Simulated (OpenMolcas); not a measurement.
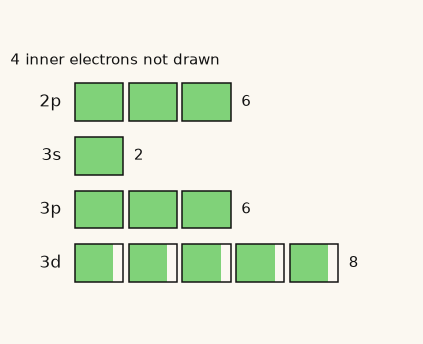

Fig. 1: The outer shells of the leading configuration of the lowest level: a box for each of the 2l + 1 orbitals, shaded by the share of the shell that is filled, with the electron count at the right.

# Ni²⁺: multiconfigurational calculation

Ni²⁺, among 5 point charges of −2.5 e at 1.92 Å, trigonal bipyramid (D3h), axial distortion 0.88, whose field is part of the energies. Computed at this level: state-averaged CASSCF, active space 8 electrons in the shell 3d, basis ANO-RCC-VDZP, DKH2 scalar Hamiltonian, spin-orbit coupling by RASSI with atomic mean-field integrals (OpenMolcas).

Input:
```
&GATEWAY
Coord
1

Ni 0.0 0.0 0.0
Basis=ANO-RCC-VDZP
Group=NoSym
NoMove
AngMom=0.0 0.0 0.0
AMFI
XField
5 Angstrom 0
1.920000 0.000000 0.000000 -2.500000
-0.960000 1.662769 0.000000 -2.500000
-0.960000 -1.662769 0.000000 -2.500000
0.000000 0.000000 1.689600 -2.500000
0.000000 0.000000 -1.689600 -2.500000
&SEWARD
&RASSCF
FileOrb=start.orb
Symmetry=1
Spin=3
nActEl=8 0 0
Inactive=9
Ras2=5
CIRoot=10 10 1
SDav=10
CIMx=300
Iter=120 100
PrWF=0.3
OrbListing=Nothing
MaxOrb=0
SupSym
1
10 10 11 12 13 14 23 24 25 26 27
>>> COPY $Project.JobIph JOB001
&RASSCF
FileOrb=start.orb
Symmetry=1
Spin=1
nActEl=8 0 0
Inactive=9
Ras2=5
CIRoot=15 15 1
SDav=15
CIMx=300
Iter=120 100
PrWF=0.3
OrbListing=Nothing
MaxOrb=0
SupSym
1
10 10 11 12 13 14 23 24 25 26 27
>>> COPY $Project.JobIph JOB002
&RASSI
NrOfJobIphs=2 10 15
1 2 3 4 5 6 7 8 9 10
1 2 3 4 5 6 7 8 9 10 11 12 13 14 15
IphNames
JOB001
JOB002
EJob
SpinOrbit
DIPRint=1.0
SOCoupling=1000.0
Subsets=2
Property=9
'ANGMOM' 1 'ANGMOM' 2 'ANGMOM' 3 'MLTPL  1' 1 'MLTPL  1' 2 'MLTPL  1' 3
'AMFI' 1 'AMFI' 2 'AMFI' 3
SOProperty=3
'ANGMOM' 1 'ANGMOM' 2 'ANGMOM' 3
```

The file start.orb holds starting orbitals from an earlier step. A driver script formed the levels outside the program, from RASSI's spin-orbit matrix and the active-space energies, averaged over the components of each term or state.

Hardware: 1 CPU thread, shared host.

Log (extracts):
```
--- SEWARD ---
Basis set label: NI.ANO-RCC...5S4P2D1F.

      Electronic valence basis set:
      ------------------
      Associated Effective Charge  28.000000 au
      Associated Actual Charge     28.000000 au
      Nuclear Model: Point charge

      Shell  nPrim  nBasis  Cartesian Spherical Contaminant
         s      21       5        X
         p      15       4        X
         d      10       2                 X
         f       6       1                 X
                  Relativistic Douglas-Kroll-Hess integrals:
                    - DKH order of Hamiltonian: 2
                    - DKH order of Properties : 0
                  Atomic mean-field integrals
--- RASSCF ---
Wave function specifications:
      -----------------------------

      Number of closed shell electrons          18
      Number of electrons in active shells       8
      Max number of holes in RAS1 space          0
      Max nr of electrons in RAS3 space          0
      Number of inactive orbitals                9
      Number of active orbitals                  5
      Number of secondary orbitals              20
      Spin quantum number                      1.0
      State symmetry                             1
Orbital specifications:
      -----------------------

      Symmetry species                           1
                                                 a
      Frozen orbitals                            0
      Inactive orbitals                          9
      Active orbitals                            5
      RAS1 orbitals                              0
      RAS2 orbitals                              5
      RAS3 orbitals                              0
      Secondary orbitals                        20
      Deleted orbitals                           0
      Number of basis functions                 34
      Number of CSFs                            10
      Number of root(s) required                10
      Iter CI   SX   CI       RASSCF       Energy    max ROT     max BLB   max BLB  Level Ln srch  Step   QN
          iter iter root      energy       change     param      element    value   shift minimum  type update
 Nr of preliminary CI iterations:   1
      Total energies have been shifted. Add                -1000.00 au
        1   1    6    0  -525.36993675    0.00E+00   1.12E-01*  12  25 1  4.16E-01*  0.00   0.00    SX    NO
        2   1    7    0  -525.39311977   -2.32E-02*  7.55E-02    8  21 1  2.79E-01*  0.00   0.00    SX    NO
        3   1    6    0  -525.39436931   -1.25E-03*  7.02E-02    9  22 1 -2.53E-01*  0.00   0.00    SX    NO
        4   1    7    0  -525.40145427   -7.08E-03*  6.89E-02    8  21 1  2.42E-01*  0.00   0.00    SX    NO
        5   1    6    0  -525.40106383    3.90E-04*  2.17E-02    9  22 1 -2.37E-01*  0.00   0.50    LS   YES
        6   1    6    0  -525.44099241   -3.99E-02*  2.30E-02    9  22 1 -8.49E-02*  0.00   1.58    SX   YES
        7   1    6    0  -525.44313804   -2.15E-03*  1.93E-02    8  21 1  7.11E-02*  0.00   0.55    SX   YES
        8   1    6    0  -525.44414622   -1.01E-03*  1.68E-02    9  22 1 -6.06E-02*  0.00   0.54    SX   YES
        9   1    6    0  -525.44486698   -7.21E-04*  1.50E-02    8  21 1  5.35E-02*  0.00   0.53    SX   YES
       10   1    6    0  -525.44527953   -4.13E-04*  1.36E-02    7  20 1 -4.83E-02*  0.00   0.52    SX   YES
        ...
       72   1    5    0  -525.44699946    8.06E-08* -3.34E-03    7  20 1 -1.61E-02*  0.00   0.50    SX   YES
       73   1    5    0  -525.44717920   -1.80E-04*  9.63E-04    7  20 1  6.57E-03*  0.00   0.71    QN   YES
       74   1    4    0  -525.44721473   -3.55E-05*  9.20E-07    8  21 1  1.54E-05   0.00   1.00    QN   YES
       75   1    2    0  -525.44721474   -7.78E-11  -1.08E-07    8  21 1  1.03E-06   0.00   1.03    QN   YES
      Convergence after 75 iterations
       76   1    2    0  -525.44721474    2.50E-12  -1.08E-07   12  25 1  1.27E-07   0.00   1.03    QN   YES
      Natural orbitals and occupation numbers for root  1
      sym 1:   2.000000   2.000000   1.000000   2.000000   1.000000
      Natural orbitals and occupation numbers for root  2
      sym 1:   1.000000   2.000000   1.000000   2.000000   2.000000
      Natural orbitals and occupation numbers for root  3
      sym 1:   1.882825   2.000000   1.117175   1.117175   1.882825
::    RASSCF root number  1 Total energy:  -1525.49948420
::    RASSCF root number  2 Total energy:  -1525.49948420
::    RASSCF root number  3 Total energy:  -1525.49209736
::    RASSCF root number  4 Total energy:  -1525.49209736
::    RASSCF root number  5 Total energy:  -1525.46509147
::    RASSCF root number  6 Total energy:  -1525.44873071
::    RASSCF root number  7 Total energy:  -1525.44873071
::    RASSCF root number  8 Total energy:  -1525.39027864
::    RASSCF root number  9 Total energy:  -1525.39027863
::    RASSCF root number 10 Total energy:  -1525.34587407
--- RASSCF ---
Wave function specifications:
      -----------------------------

      Number of closed shell electrons          18
      Number of electrons in active shells       8
      Max number of holes in RAS1 space          0
      Max nr of electrons in RAS3 space          0
      Number of inactive orbitals                9
      Number of active orbitals                  5
      Number of secondary orbitals              20
      Spin quantum number                      0.0
      State symmetry                             1
Orbital specifications:
      -----------------------

      Symmetry species                           1
                                                 a
      Frozen orbitals                            0
      Inactive orbitals                          9
      Active orbitals                            5
      RAS1 orbitals                              0
      RAS2 orbitals                              5
      RAS3 orbitals                              0
      Secondary orbitals                        20
      Deleted orbitals                           0
      Number of basis functions                 34
      Number of CSFs                            15
      Number of root(s) required                15
      Iter CI   SX   CI       RASSCF       Energy    max ROT     max BLB   max BLB  Level Ln srch  Step   QN
          iter iter root      energy       change     param      element    value   shift minimum  type update
 Nr of preliminary CI iterations:   1
      Total energies have been shifted. Add                -1000.00 au
        1   1    4    0  -525.36279338    0.00E+00  -3.60E-03   10  23 1 -1.13E-02*  0.00   0.00    SX    NO
        2   1    5    0  -525.36283447   -4.11E-05* -3.00E-03    7  21 1 -1.19E-02*  0.00   0.00    SX    NO
        3   1    6    0  -525.36282758    6.89E-06*  3.26E-03    9  22 1  1.07E-02*  0.00   0.00    SX    NO
        4   1    6    0  -525.36281806    9.52E-06* -3.39E-03    7  21 1 -1.15E-02*  0.00   0.00    SX    NO
        5   1    6    0  -525.36280833    9.72E-06*  2.45E-03    8  20 1  1.19E-02*  0.00   0.49    SX   YES
        6   1    5    0  -525.36290588   -9.75E-05* -7.18E-04    7  21 1 -4.96E-03*  0.00   0.71    QN   YES
        7   1    4    0  -525.36292638   -2.05E-05* -3.92E-06   10  23 1  2.47E-05   0.00   1.01    QN   YES
        8   1    2    0  -525.36292638   -5.74E-10  -3.37E-08    9  22 1  4.03E-07   0.00   1.00    QN   YES
      Convergence after  8 iterations
        9   1    2    0  -525.36292638   -1.14E-12  -3.37E-08    9  22 1  5.82E-08   0.00   1.00    QN   YES
      Natural orbitals and occupation numbers for root  1
      sym 1:   1.907785   1.991182   1.991182   1.907785   0.202066
      Natural orbitals and occupation numbers for root  2
      sym 1:   2.000000   1.796778   1.203222   1.796778   1.203222
      Natural orbitals and occupation numbers for root  3
      sym 1:   1.203222   1.796778   2.000000   1.796778   1.203222
::    RASSCF root number  1 Total energy:  -1525.45135665
::    RASSCF root number  2 Total energy:  -1525.41762419
::    RASSCF root number  3 Total energy:  -1525.41762419
::    RASSCF root number  4 Total energy:  -1525.41671156
::    RASSCF root number  5 Total energy:  -1525.41671156
::    RASSCF root number  6 Total energy:  -1525.36750665
::    RASSCF root number  7 Total energy:  -1525.36750665
::    RASSCF root number  8 Total energy:  -1525.36724816
::    RASSCF root number  9 Total energy:  -1525.36724816
::    RASSCF root number 10 Total energy:  -1525.36351248
::    RASSCF root number 11 Total energy:  -1525.33762230
::    RASSCF root number 12 Total energy:  -1525.33762230
::    RASSCF root number 13 Total energy:  -1525.31499896
::    RASSCF root number 14 Total energy:  -1525.31499896
::    RASSCF root number 15 Total energy:  -1525.18560301
--- RASSI ---
SPIN-FREE ENERGIES:
  (Shifted by EMIN (a.u.) =      -1525.4994842029)

 SF State       Relative EMIN(au)   Rel lowest level(eV)    D:o, cm**(-1)      L_eff

     1             0.0000000000        0.0000000000              0.0000         3.0
     2             0.0000000068        0.0000001837              0.0015         3.0
     3             0.0073868441        0.2010062691           1621.2249         2.8
     4             0.0073868452        0.2010062967           1621.2251         2.8
     5             0.0343927284        0.9358738174           7548.3314         3.0
    11             0.0481275521        1.3096174096          10562.7768         3.1
     7             0.0507534902        1.3810728264          11139.1036         3.0
     6             0.0507534902        1.3810728264          11139.1036         3.0
    12             0.0818600087        2.2275243142          17966.1952         2.2
    13             0.0818600135        2.2275244463          17966.1963         2.2
    14             0.0827726448        2.2523584086          18166.4957         3.3
    15             0.0827726448        2.2523584086          18166.4957         3.3
     8             0.1092055674        2.9716348753          23967.8517         1.4
     9             0.1092055700        2.9716349453          23967.8522         1.4
    16             0.1319775555        3.5912922395          28965.7253         3.0
    17             0.1319775572        3.5912922839          28965.7257         3.0
    18             0.1322360435        3.5983260564          29022.4569         3.9
    19             0.1322360447        3.5983260884          29022.4572         3.9
    20             0.1359717275        3.6999791968          29842.3448         3.2
    10             0.1536101366        4.1799447572          33713.5281         1.1
    21             0.1618619078        4.4044868929          35524.5826         4.0
    22             0.1618619078        4.4044868929          35524.5826         4.0
    23             0.1844852397        5.0200991144          40489.8300         4.0
    24             0.1844852397        5.0200991144          40489.8300         4.0
    25             0.3138811917        8.5411423418          68888.9588         0.2
     Dipole printing threshold changed to   1.00000000E+00

++ Dipole transition strengths (spin-free states):
   -----------------------------------------------
     for osc. strength at least  1.00000000E+00

  ( Max oscillator strength is only    1.8155340357811978E-036 )
--
Eigenvalues of complex Hamiltonian:
   -----------------------------------
  (Shifted by EMIN (a.u.) =      -1525.4994842029)

 SO State       Relative EMIN(au)   Rel lowest level(eV)    D:o, cm**(-1)     J-value

     1            -0.0032418616        0.0000000000              0.0000         2.6
     2            -0.0032418616        0.0000000000              0.0000         2.6
     3            -0.0016383956        0.0436325332            351.9201         3.2
     4            -0.0016383898        0.0436326912            351.9214         3.2
     5             0.0011053494        0.1182936359            954.1025         3.2
     6             0.0011053497        0.1182936451            954.1026         3.2
     7             0.0071252341        0.2821030452           2275.3145         2.3
     8             0.0071252350        0.2821030702           2275.3147         2.3
     9             0.0073402410        0.2879536814           2322.5031         3.1
    10             0.0086353514        0.3231954292           2606.7469         2.4
    11             0.0086353520        0.3231954469           2606.7471         2.4
    12             0.0089099207        0.3306668401           2667.0079         2.8
    13             0.0346880026        1.0321241856           8324.6430         2.9
    14             0.0346880026        1.0321241851           8324.6430         2.9
    15             0.0351095961        1.0435963276           8417.1720         2.9
    16             0.0461165122        1.3431097741          10832.9109         1.6
    17             0.0461165122        1.3431097741          10832.9109         1.6
    18             0.0487289681        1.4141983202          11406.2787         3.1
    19             0.0508808765        1.4727547301          11878.5680         1.7
    20             0.0508808765        1.4727547301          11878.5680         1.7
    21             0.0548456778        1.5806424711          12748.7413         1.5
    22             0.0548456781        1.5806424780          12748.7414         1.5
    23             0.0820020075        2.3196038475          18708.8667         1.3
    24             0.0820020119        2.3196039661          18708.8677         1.3
    25             0.0828561570        2.3428464399          18896.3309         3.1
    26             0.0828561570        2.3428464390          18896.3309         3.1
    27             0.1082896367        3.0349266784          24478.3345         1.4
    28             0.1082896369        3.0349266846          24478.3345         1.4
    29             0.1087573367        3.0476534431          24580.9828         1.8
    30             0.1087573391        3.0476535084          24580.9833         1.8
    31             0.1104043379        3.0924706286          24942.4577         1.5
    32             0.1107303885        3.1013429181          25014.0176         1.4
    33             0.1323401021        3.6893731817          29756.8015         3.4
    34             0.1323401033        3.6893732133          29756.8018         3.4
    35             0.1324254037        3.6916943554          29775.5230         2.8
    36             0.1324254052        3.6916943965          29775.5234         2.8
    37             0.1358676039        3.7853613944          30530.9986         3.1
    38             0.1539257755        4.2767492777          34494.3092         1.3
    39             0.1539257755        4.2767492778          34494.3092         1.3
    40             0.1539829169        4.2783041758          34506.8503         1.6
    41             0.1619284908        4.4945142539          36250.7022         2.9
Weights of the five most important spin-orbit-free states for each spin-orbit state.

 SO State  Total energy (au)           Spin-free states, spin, and weights
 -------------------------------------------------------------------------------------------------------
    1        -0.003242       1 1.0  0.4985    2 1.0  0.4985    7 1.0  0.0024    6 1.0  0.0004   21 0.0  0.0002
    2        -0.003242       1 1.0  0.4985    2 1.0  0.4985    6 1.0  0.0024    7 1.0  0.0004   22 0.0  0.0002
    3        -0.001638       1 1.0  0.8395    3 1.0  0.0788    4 1.0  0.0788    7 1.0  0.0010    6 1.0  0.0010
    4        -0.001638       2 1.0  0.8395    3 1.0  0.0788    4 1.0  0.0788    6 1.0  0.0010    7 1.0  0.0010
    5         0.001105       2 1.0  0.3805    1 1.0  0.3805    3 1.0  0.2343    5 1.0  0.0032   15 0.0  0.0013
    6         0.001105       2 1.0  0.3805    1 1.0  0.3805    4 1.0  0.2343    5 1.0  0.0032   14 0.0  0.0013
    7         0.007125       3 1.0  0.4205    4 1.0  0.4205    1 1.0  0.1568   13 0.0  0.0015   19 0.0  0.0003
    8         0.007125       3 1.0  0.4205    4 1.0  0.4205    2 1.0  0.1568   12 0.0  0.0015   18 0.0  0.0003
    9         0.007340       4 1.0  0.4765    3 1.0  0.4765    5 1.0  0.0335   11 0.0  0.0134   20 0.0  0.0001
   10         0.008635       3 1.0  0.7476    2 1.0  0.1186    1 1.0  0.1186    5 1.0  0.0145   16 0.0  0.0006
   11         0.008635       4 1.0  0.7476    2 1.0  0.1186    1 1.0  0.1186    5 1.0  0.0145   17 0.0  0.0006
   12         0.008910       4 1.0  0.5000    3 1.0  0.5000    8 1.0  0.0000    9 1.0  0.0000    1 1.0  0.0000
```

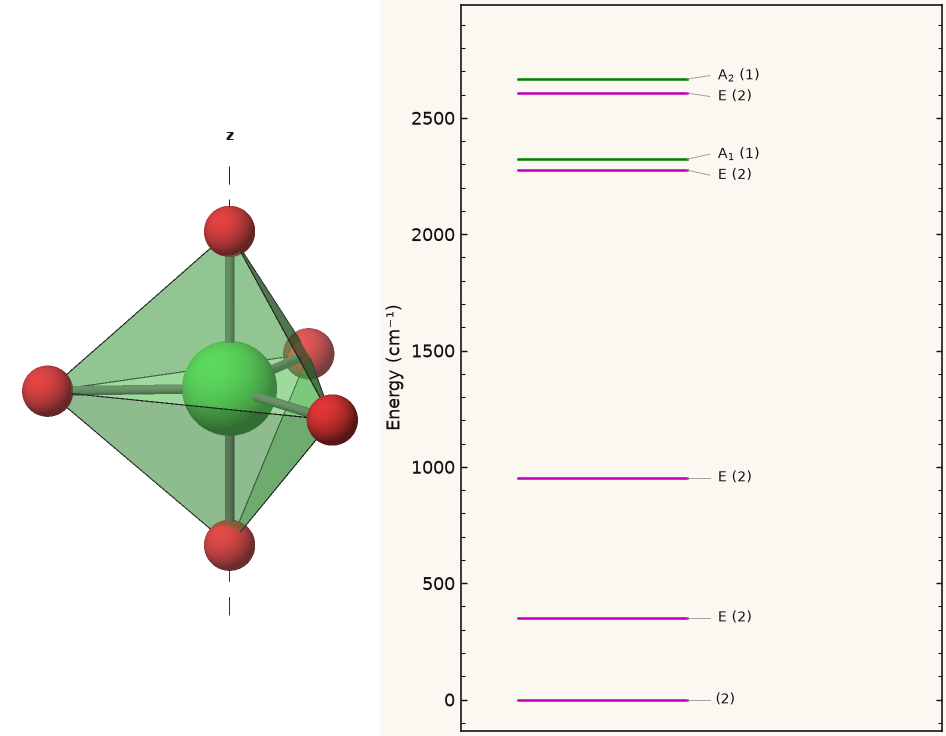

Fig. 2: Ni²⁺ (3d⁸) among 5 point charges of −2.5 e at 1.92 Å, arranged as: trigonal bipyramid (D3h), axial distortion 0.88, with its levels. Labels give the representation in O, Td, D4 or D3 as the site allows (double group for half-integer spin) where it could be assigned and, in brackets, the degeneracy; spin-free states, where drawn, share the zero of the spin-orbit levels. The ground level is doubly degenerate, 100 % from states of spin multiplicity 3. Its principal g values are 0.00, 0.00 and 8.00, easy-axis. The next level lies at 352 cm⁻¹ (E).

Key numbers:

```
                                 quantity                value
                                  outcome            converged
      energy of the lowest spin-free term  −1525.49948 hartree
    energy of the lowest spin-orbit level  −1525.50273 hartree
largest spread among components of a term             0.0 cm⁻¹
                                wall time                9.8 s
```

Remarks:

Without dynamic correlation the splittings between terms come out too large, often by 20 to 50 %. Limits: point charges lack covalency, field too small at true ligand charges.
